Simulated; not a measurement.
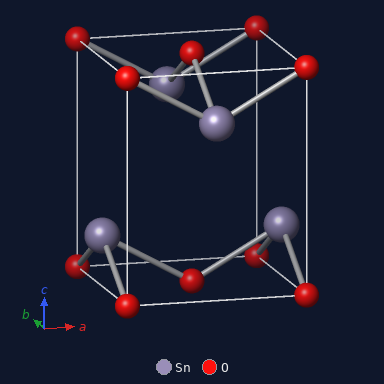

System: SnO, space group P4/nmm (No. 129). The picture shows the cell.

Structure:
```
CELL_PARAMETERS angstrom
3.94429 0.00000 0.00000
0.00000 3.94429 0.00000
0.00000 0.00000 4.94872
ATOMIC_POSITIONS crystal
Sn 0.00000 0.50000 0.22329
Sn 0.50000 0.00000 0.77671
O 0.50000 0.50000 0.00000
O 0.00000 0.00000 0.00000
```

Calculation: Born effective charges by linear response at the zone centre, in units of the proton charge, Cartesian axes of the given cell; DFT, r2SCAN, plane waves, PAW. Level: r2SCAN, no spin polarisation.

- periodic directions: 3
- potentials: PAW
- wave cutoff: 500 eV
- k mesh: 6×6×4

What does the calculation give for the mean Born effective charge of each atom? The cases: Sn 1; Sn 2; O 1; O 2.

All are equal in size, 2.98 e, and the charges add up to 0.00 e. Sn 1, Sn 2, O 1 and O 2 are equally anisotropic; for Sn 1: its diagonal components run from 2.56 to 3.19 e. The Born charge xx, in e, is 3.195 for Sn 1, 3.195 for Sn 2, −3.195 for O 1 and −3.195 for O 2. The Born charge zz, in e, is 2.558 for Sn 1, 2.558 for Sn 2, −2.558 for O 1 and −2.558 for O 2.

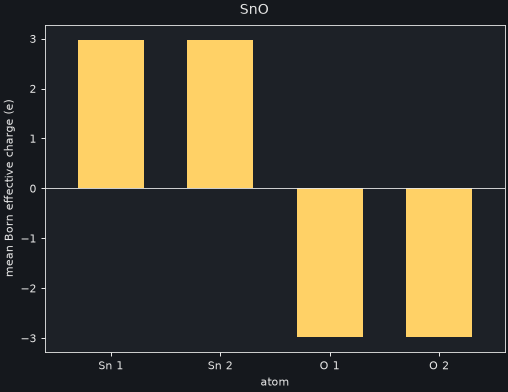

The run behind this (4 atoms in its input) took 59 s on 2 threads of AMD EPYC 7R13 (Zen 3), with a peak memory of 1.4 GiB. Launch command: `dft run input.yaml --threads 2 --pin off --max-ram 20275MiB --backend cpu --events-out ev --progress --plain --runs-dir out`. The host was shared, and the program was a development build.
